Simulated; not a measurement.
# Screening in TlGaSe2 (I4/mcm)

Aim: the electronic dielectric constant of TlGaSe2 (I4/mcm) by perturbation theory and the RPA step of G0W0.

Calculated with an electronic-structure code; linear response on PBE, plane waves, PAW.

### 1. The starting structure

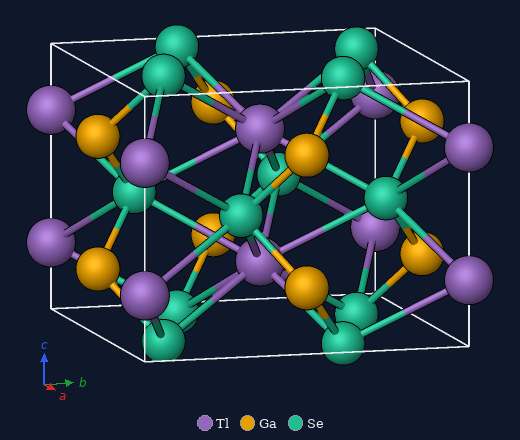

The cell as given, slightly off an axis (thallium purple, gallium orange, selenium teal). This picture shows the conventional cell, with its axes. Some periodic images of atoms are drawn too.

The cell and positions come from the Crystallography Open Database and are kept as given unless a step says otherwise. Spin-orbit coupling is left out unless a step names it. The default PAW set here is soft_2. Its files were made with PBE.

### 2. Response to a homogeneous field

ε∞ sets how strongly the crystal screens. Perturbation theory gives it with local fields and without a sum over empty bands.

This step: dielectric response by perturbation theory, PBE, plane waves, PAW.

input.yaml

```yaml
crystal:
  lattice:
    - [-4.0265, 4.0265, 3.2085]
    - [4.0265, -4.0265, 3.2085]
    - [4.0265, 4.0265, -3.2085]
  atoms:
    - { symbol: Tl, position: [0.25, 0.25, 0.0] }
    - { symbol: Tl, position: [0.75, 0.75, 0.0] }
    - { symbol: Ga, position: [0.75, 0.25, 0.5] }
    - { symbol: Ga, position: [0.25, 0.75, 0.5] }
    - { symbol: Se, position: [0.657, 0.157, 0.814] }
    - { symbol: Se, position: [0.157, 0.343, 0.5] }
    - { symbol: Se, position: [0.343, 0.843, 0.186] }
    - { symbol: Se, position: [0.843, 0.657, 0.5] }
kpoints:
  mp_grid: { grid: [4, 4, 4] }
hamiltonian:
  xc: pbe
scf:
  occupations: { method: fixed }
dielectric: {}
```

Command:

```sh
$ dft run input.yaml --threads 3 --pin off --max-ram 64512MiB --backend cuda --events-out ev --progress --plain --runs-dir out --devices 1 --max-vram 24GiB  # rebuilt from the run's record
```

Numbers of over 12 decimals in the logs are rounded to 6 here.

Output:

```text
GPUs: using 1 of 1 available (devices: 1).
Engine: dft, x86_64-unknown-linux-gnu
Pseudopotentials: kind: paw
Pseudopotential: Tl, paw, valence charge 13, recommended cutoff 420 eV (normal), Tl.paw
Pseudopotential: Ga, paw, valence charge 13, recommended cutoff 420 eV (normal), Ga.paw
Pseudopotential: Se, paw, valence charge 16, recommended cutoff 420 eV (normal), Se.paw
Functional definition: PBE
  parameter kappa = 0.804
  parameter beta = 0.066725
  exchange = pbe_x(kappa = kappa, mu = beta*pi^2/3)
  correlation = pbe_c(beta = beta)
device memory: the entry about to start is reckoned to put 4.0 GiB on a device that reports 66.6 GiB free (of which the cap on the GPU budget leaves the run 24.0 GiB)
GPU FFT provider: cuFFT
GPU libraries: cuBLAS 13.8.2, cuFFT 12.4.0, cuSOLVER 12.3.4
Crystal: 8 atoms, lattice volume = 208.074 Å³
Basis set: ecut = 420 eV, 4047 PW (Γ), exchange–correlation on 96×96×96 points (8 copies of the dense FFT grid, shifted against one another)
Bands: 70, of which v1, the nominal top of the filled ones, is band 58 counted from 1 (57 counted from 0)
Symmetry: 16 space group operations
k-points: 24 of 64 (irreducible under 2 space group operations, time reversal used)
Non-local potential: Tl, projectors of the file, l = 0: 2, l = 1: 2, l = 2: 2, l = 3: 1
Non-local potential: Ga, projectors of the file, l = 0: 2, l = 1: 2, l = 2: 3, l = 3: 1
Non-local potential: Se, projectors of the file, l = 0: 2, l = 1: 2, l = 2: 3, l = 3: 1
PAW form: soft (Blöchl's): semilocal exchange-correlation on the pseudo side does not see the compensation charge
PAW one-centre angular grid: Tl, 590 points (default); XC on 64 Gauss nodes
PAW one-centre angular grid: Ga, 590 points (default); XC on 64 Gauss nodes
PAW one-centre angular grid: Se, 590 points (default); XC on 64 Gauss nodes
Initial density: superposition of atomic densities (neutral atoms: chi_scale 0, normalization atom), corrected by the library's trained network
Initial wavefunctions: pseudopotential atomic-orbital guess
GPU buffer pool allocated for 110592 grid points (all kernels)
GPU transforms: local potential and band sums: pruned to the plane-wave sphere, on 45×45×45
Functional: x = pbe(κ = 0.804, μ = 0.219515), c = pbe(β = 0.066725)
SCF iter   1: F=—  HF=-52335.017307 eV  |F-HF|=—  |Δ(HF+E_count)|=         —  Δρ=7.53e-4  dr2=7.87e-4  ethr=1.77e-3  ⟨swp⟩=5.0  Hψ=5647  notcnv=0  defer=230
preconditioner: auto → Resta (q_TF=auto, 2.475 Å⁻¹)  ε∞=3.8  [insulator: Δε(μ)=0.475 eV  Ē_g=13.418 eV  n_scr=54 (ndim 8)  ℏωp=22.4 eV  f_vac=0.021  ε∞_Penn≈3.8]
SCF iter   2: F=—  HF=-52335.017681 eV  |F-HF|=—  |Δ(HF+E_count)|=   3.74e-4  Δρ=4.41e-4  dr2=2.49e-4  ethr=6.78e-7  ⟨swp⟩=2.0  Hψ=3385  notcnv=0  defer=239
SCF iter   3: F=—  HF=-52335.018143 eV  |F-HF|=—  |Δ(HF+E_count)|=   4.62e-4  Δρ=2.11e-4  dr2=7.15e-5  ethr=2.15e-7  ⟨swp⟩=2.0  Hψ=2884  notcnv=0  defer=232
SCF iter   4: F=—  HF=-52335.018095 eV  |F-HF|=—  |Δ(HF+E_count)|=   4.84e-5  Δρ=3.69e-5  dr2=2.50e-6  ethr=6.16e-8  ⟨swp⟩=2.0  Hψ=2160  notcnv=0  defer=203
SCF iter   5: F=—  HF=-52335.018325 eV  |F-HF|=—  |Δ(HF+E_count)|=   2.30e-4  Δρ=1.81e-5  dr2=6.00e-7  ethr=2.16e-9  ⟨swp⟩=2.1  Hψ=2884  notcnv=0  defer=192
SCF iter   6: F=—  HF=-52335.018324 eV  |F-HF|=—  |Δ(HF+E_count)|=   6.67e-7  Δρ=7.75e-6  dr2=1.17e-7  ethr=5.17e-10  ⟨swp⟩=2.0  Hψ=2880  notcnv=0  defer=192
SCF iter   7: F=—  HF=-52335.018324 eV  |F-HF|=—  |Δ(HF+E_count)|=   6.93e-8  Δρ=1.85e-6  dr2=6.94e-9  ethr=1.01e-10  ⟨swp⟩=2.0  Hψ=2808  notcnv=0  defer=192
SCF iter   8: F=—  HF=-52335.018324 eV  |F-HF|=—  |Δ(HF+E_count)|=   5.25e-9  Δρ=3.61e-7  dr2=2.31e-10  ethr=5.98e-12  ⟨swp⟩=2.0  Hψ=2880  notcnv=0  defer=192
SCF iter   9: F=-52335.018324 eV  HF=-52335.018324 eV  |F-HF|=1.46e-11  |Δ(HF+E_count)|=  3.49e-10  Δρ=8.67e-8  dr2=1.60e-11  ethr=1.00e-12  ⟨swp⟩=9.7  Hψ=7252  notcnv=0
SCF 1 converged in 9 iterations: F = -52335.018324 eV  dr2 = 1.60e-11
  greatest PAW one-centre occupation: 1.000 electrons in one spin orbital (limit 2), on the Se atom at site 4 (counted from 0), in its partial waves of l = 2
the response reads at least the filled bands of the reference SCF and the lowest empty band at each k-point, and that SCF's band table does not vouch for those bands. The notice of the band table in this run's record says why
device memory: the entry about to start is reckoned to put 1.3 GiB on a device that reports 74.0 GiB free (of which the cap on the GPU budget leaves the run 23.9 GiB)
NSCF: frozen V_eff on 1 k-points
device memory: the entry about to start is reckoned to put 0.1 GiB (of the 0.2 GiB reckoned in all, the device holds 0.1 GiB already) on a device that reports 74.0 GiB free (of which the cap on the GPU budget leaves the run 23.9 GiB)
device memory: the entry about to start is reckoned to put 2.9 GiB (of the 3.1 GiB reckoned in all, the device holds 0.1 GiB already) on a device that reports 73.5 GiB free (of which the cap on the GPU budget leaves the run 23.9 GiB)
DFPT response loops at Γ: preconditioner auto → Resta (q_TF=auto, 2.475 Å⁻¹)  ε∞=11.4 (no band partly filled); β = 1.00, the filter's whole step (`scf.mixing.beta` (0.50) is not read by the response loops at its default; to damp them type it under 1.00, their step now; it binds the ground state too); Broyden in place of MSR1
── the response to a field inside a basis, on 6×6×6 k-points: an SCF that follows is theirs, and a resumed run solves both again ──
device memory: the entry about to start is reckoned to put 0.7 GiB on a device that reports 66.4 GiB free (of which the cap on the GPU budget leaves the run 23.9 GiB)
GPU FFT provider: cuFFT
GPU libraries: cuBLAS 13.8.2, cuFFT 12.4.0, cuSOLVER 12.3.4
Bands: 59, of which v1, the nominal top of the filled ones, is band 58 counted from 1 (57 counted from 0)
k-points: 28 of 216
Initial density: handed on by an earlier stage of this run
Initial wavefunctions: pseudopotential atomic-orbital guess (no wavefunctions were taken with the density)
GPU buffer pool allocated for 110592 grid points (all kernels)
GPU transforms: band sums: pruned to the plane-wave sphere, on 45×45×45
Eigensolver: Dense (28 Hₖ)
SCF iter   1: F=—  HF=-52334.758320 eV  |F-HF|=—  |Δ(HF+E_count)|=         —  Δρ=3.50e-4  dr2=1.11e-4  ethr=1.00e-1
preconditioner: auto → Resta (q_TF=auto, 2.475 Å⁻¹)  ε∞=5.2  [insulator: Δε(μ)=0.609 eV  Ē_g=10.958 eV  n_scr=54 (ndim 8)  ℏωp=22.4 eV  f_vac=0.019  ε∞_Penn≈5.2]
SCF iter   2: F=—  HF=-52334.758378 eV  |F-HF|=—  |Δ(HF+E_count)|=   5.71e-5  Δρ=1.84e-4  dr2=3.34e-5  ethr=9.54e-8
SCF iter   3: F=—  HF=-52334.758409 eV  |F-HF|=—  |Δ(HF+E_count)|=   3.14e-5  Δρ=8.72e-5  dr2=9.04e-6  ethr=2.88e-8
SCF iter   4: F=—  HF=-52334.758418 eV  |F-HF|=—  |Δ(HF+E_count)|=   8.76e-6  Δρ=1.31e-5  dr2=2.95e-7  ethr=7.79e-9
SCF iter   5: F=-52334.758418 eV  HF=-52334.758418 eV  |F-HF|=4.47e-9  |Δ(HF+E_count)|=   4.21e-7  Δρ=2.27e-6  dr2=1.63e-8  ethr=2.54e-10
SCF 1 converged in 5 iterations: F = -52334.758418 eV  dr2 = 1.63e-8
  greatest PAW one-centre occupation: 1.000 electrons in one spin orbital (limit 2), on the Se atom at site 6 (counted from 0), in its partial waves of l = 2
device memory: the entry about to start is reckoned to put 0.1 GiB (of the 0.2 GiB reckoned in all, the device holds 0.2 GiB already) on a device that reports 66.2 GiB free (of which the cap on the GPU budget leaves the run 23.7 GiB)
device memory: the entry about to start is reckoned to put 3.6 GiB on a device that reports 66.1 GiB free (of which the cap on the GPU budget leaves the run 23.6 GiB)
DFPT response loops at Γ: preconditioner auto → Resta (q_TF=auto, 2.475 Å⁻¹)  ε∞=9.9 (no band partly filled); β = 1.00, the filter's whole step (`scf.mixing.beta` (0.50) is not read by the response loops at its default; to damp them type it under 1.00, their step now; it binds the ground state too); Broyden in place of MSR1
SCF converged after 9 iterations
Free energy (F): -52335.018324 eV
Harris-Foulkes:  -52335.018324 eV  (|F-HF|=1.46e-11)
Internal energy: -52335.018324 eV  (E = F + TS)
E sigma→0 (E₀):  -52335.018324 eV
Fermi energy:    7.606337 eV
--- Per-component energies (eV) ---
  E_band       = -1683.515322
  E_kinetic    = 1372.748211
  E_local      = -16522.729759  (includes V_loc(G=0)·N_el)
  E_nonlocal   = -895.661456
  E_hartree    = 7823.894919
  E_xc         = -1018.569711
  E_vxc        = -795.142382  (∫ρ·V_xc dr)
  E_paw        = -31950.140565  (= ΣΔE_a)
  E_vpaw       = -490.517494  (= ΣTr[D̂ρ^β])
  E_aug_tail   = -0.002532  (compensation charges beyond the density's cutoff)
  E_ewald      = -11144.557432
  E_smearing   = -0.000000  (= −TS)
  E_closure    = 0.000000  (closes the sum)
  Σ components = -52335.018324   (vs F -52335.018324, Δ=0.00e0)
--- Band table (eV; the first three rows and the last of 24) ---
  k-point 0: bands = [... 54 lower, 6.5354, 6.5536, 6.7501, 6.7501, 10.3109, 10.5689, 10.9935, 10.9935, ... 8 higher]
  k-point 1: bands = [... 54 lower, 6.0581, 6.4011, 6.8997, 7.0688, 9.6161, 9.7543, 10.3957, 11.6809, ... 8 higher]
  k-point 2: bands = [... 54 lower, 6.0132, 6.7305, 6.7912, 6.9706, 8.7999, 9.6112, 9.7044, 10.8259, ... 8 higher]
  k-point 23: bands = [... 54 lower, 6.0076, 6.0076, 6.9972, 7.6063, 8.0701, 10.4868, 10.9602, 10.9602, ... 8 higher]
--- Dielectric response (ions clamped): 3 representative field directions + reference, inside a basis on a mesh of 216 k-points (Σ response iterations 18) ---
  ε∞ (high-frequency dielectric tensor):
        9.015318     0.000000     0.000000
        0.000000     9.015318     0.000000
        0.000000     0.000000     9.896064
  Born effective charges Z* (e; rows j = field, columns β = displacement):
    site 0:
         2.56175   -0.00000   -0.00000
         0.00000    2.56175   -0.00000
        -0.00000   -0.00000    2.07656
    site 1:
         2.56175    0.00000    0.00000
        -0.00000    2.56175   -0.00000
        -0.00000   -0.00000    2.07656
    site 2:
         1.81484    0.00000   -0.00000
        -0.00000    1.81484    0.00000
        -0.00000   -0.00000    3.84042
    site 3:
         1.81484    0.00000    0.00000
         0.00000    1.81484    0.00000
        -0.00000    0.00000    3.84042
    site 4:
        -2.18830   -0.15041   -0.00000
        -0.15041   -2.18830    0.00000
        -0.00000    0.00000   -2.95849
    site 5:
        -2.18830    0.15041    0.00000
         0.15041   -2.18830    0.00000
        -0.00000    0.00000   -2.95849
    site 6:
        -2.18830   -0.15041    0.00000
        -0.15041   -2.18830    0.00000
         0.00000    0.00000   -2.95849
    site 7:
        -2.18830    0.15041    0.00000
         0.15041   -2.18830    0.00000
         0.00000    0.00000   -2.95849
  Z* charge neutrality: 2.412e-2 e pre-enforcement
  solved inside a basis spanned on kpoints, on 6×6×6 k-points, its susceptibility summed on 8×8×8: ε∞ is read to err by 7.4e-2, Z* by 4.8e-2 e (field_mesh: kpoints solves on kpoints); Z* is corrected for what the basis lacks
```

The job ended after 42 s (1 × NVIDIA H100 80GB HBM3 (shared by 3 runs) with 3 threads of AMD EPYC 7R13 (Zen 3), shared host; peak memory 2.6 GiB; 89 s of CPU time).

The column dr2 measures how far the density is from self-consistency, as an energy; F and HF (Harris–Foulkes) agree once it is small.

This step gave:

```
stated error of ε∞ : 0.074
```

One over ε∞ averages 0.11, well under the quarter of exact exchange in PBE0, which by this rule of thumb may open the gap too far.

High-frequency dielectric tensor:

```
9.02 0.00 0.00
0.00 9.02 0.00
0.00 0.00 9.90
```

Born effective charge (e), principal values of the symmetric part by kind of site:

```csv
atom,atoms with these values,low,middle,high,mean
Tl1,2,2.08,2.56,2.56,2.40
Ga3,2,1.81,1.81,3.84,2.49
Se5,4,-2.96,-2.34,-2.04,-2.45
```

In full for Tl1:

```
2.56 0.00 0.00
0.00 2.56 0.00
0.00 0.00 2.08
```

### 3. RPA screening from the G0W0 run

G0W0 replaces the xc potential by the self-energy, built once from these orbitals. Only a window of levels is corrected, while the sums run over the empty bands that the input names.

This step: G0W0 on PBE, plane waves, PAW.

input.yaml: that of step 2 with these lines changed.

```diff
@@ -20,2 +20,7 @@
   occupations: { method: fixed }
-dielectric: {}
+gw:
+  n_empty_bands: 956
+  ecut_chi: 160.0
+  qp_bands: [v2, c2]
+  qp_kpoints: band_edges
+  screening: { model: contour_deformation }
```

Output:

```text
GPUs: using 1 of 1 available (devices: 1).
[...]
GPU FFT provider: cuFFT
GPU libraries: cuBLAS 13.8.2, cuFFT 12.4.0, cuSOLVER 12.3.4
Crystal: 8 atoms, lattice volume = 208.074 Å³
Basis set: ecut = 420 eV, 4047 PW (Γ)
Bands: 70, of which v1, the nominal top of the filled ones, is band 58 counted from 1 (57 counted from 0)
Symmetry: 16 space group operations
[...]
k-points: 13 of 64
[...]
2    60      9.6113    -8.4309    -3.5741   -12.0615  0.7927     9.6679     9.6678  root
[...]
12    57      6.9973   -17.2651     1.8731   -14.6553  0.7404     6.2468     6.2607  root
    12    58      7.6064   -17.5593     1.0871   -15.7321  0.7597     6.8558     6.8663  root
    12    59      8.0701    -8.4330    -3.0568   -11.4502  0.7937     8.0306     8.0305  root
    12    60     10.4869   -10.6113    -4.1052   -14.9418  0.7640    10.7132    10.7122  root
[key lines of the parts left out:]
SCF converged after 7 iterations
Free energy (F): -52335.018325 eV
Fermi energy:    7.606381 eV
```

It took 70 s on 1 × NVIDIA H100 80GB HBM3 (shared by 3 runs) with 3 threads; peak memory 4.5 GiB.

This step gave:

* bands summed: 1014
* RPA ε∞ on this mesh (eigenvalues): 8.738, 8.738, 9.285
* plane waves in the screening matrix: 987
* G0W0 gap on the mesh: 1.164 eV
* k of the valence top: -0.5, -0.5, -0.5
* k of the conduction bottom: -0.5, -0.5, -0.5
* starting gap on the mesh: 0.4638 eV
* least direct G0W0 gap on the computed points: 1.164 eV

The gap on the mesh goes from 0.46 eV to 1.16 eV, a correction of +0.70 eV. Between the two edge states, bare exchange in place of the xc potential would open the gap by 4.84 eV, and correlation takes back 4.14 eV.

Mean over the mesh in bins of 0.25 1/Å. The static inverse dielectric function, diagonal by length of q+G:

```csv
length of q+G (Å⁻¹),"static inverse dielectric function, diagonal"
0.30,0.146
0.53,0.200
1.03,0.351
1.26,0.421
1.76,0.567
2.01,0.630
2.50,0.736
2.75,0.778
3.25,0.843
3.50,0.869
4.00,0.910
4.25,0.926
4.75,0.949
5.00,0.958
5.50,0.972
5.75,0.977
6.25,0.985
6.43,0.987
```

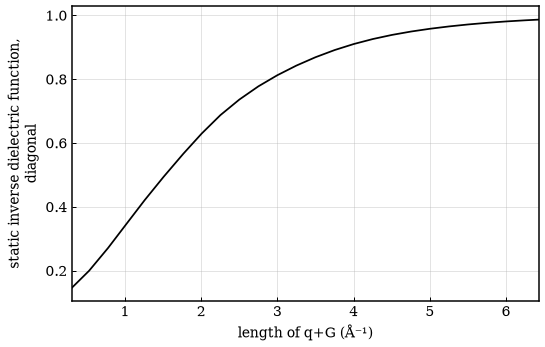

Static inverse dielectric function, diagonal against length of q+G.

### 4. The values together

Times are wall times on 1 × NVIDIA H100 80GB HBM3 (shared by 3 runs) with 3 threads of AMD EPYC 7R13 (Zen 3), shared host, good to a factor of about two.

```csv
method,mesh,"ε∞, low",middle,high,mean,time
perturbation theory (local fields and xc kernel),4×4×4 (response on 216 points),9.02,9.02,9.90,9.31,42 s
"RPA with local fields, on the GW mesh",4×4×4,8.74,8.74,9.28,8.92,70 s
```

### 5. Outcome

```json
{
 "perturbation theory (local fields and xc kernel)": "9.02, 9.02, 9.90",
 "RPA with local fields, on the GW mesh": "8.74, 8.74, 9.28"
}
```

Mean Born effective charge: Tl1 2.40, Ga3 2.49, Se5 -2.45 e. The RPA values on the 4×4×4 mesh average 0.96 times those of perturbation theory (means 8.92 and 9.31). Without the xc kernel RPA should lie a little lower, as the mean does. Ions are clamped, so the lattice part of the static constant is not in these numbers.

[Paths, hosts, dates, memory and timing lines, banners, echoed tables and standing remarks are left out of the program output.]

[Logs are printed without paths, hosts, clocks, repeated set-up lines and the standing remarks that a program may print on its own settings, such as how far it seeks lower states.]

[Runs of the session that timed out or met a known fault of the program may be left out.]

[Cells called generated may have been cut or substituted from an entry of the Crystallography Open Database or the Materials Project.]

[Hosts, paths, dates, database ids (printed as entryN), source tags and the programs' standing remarks are cut or masked in the printed files.]
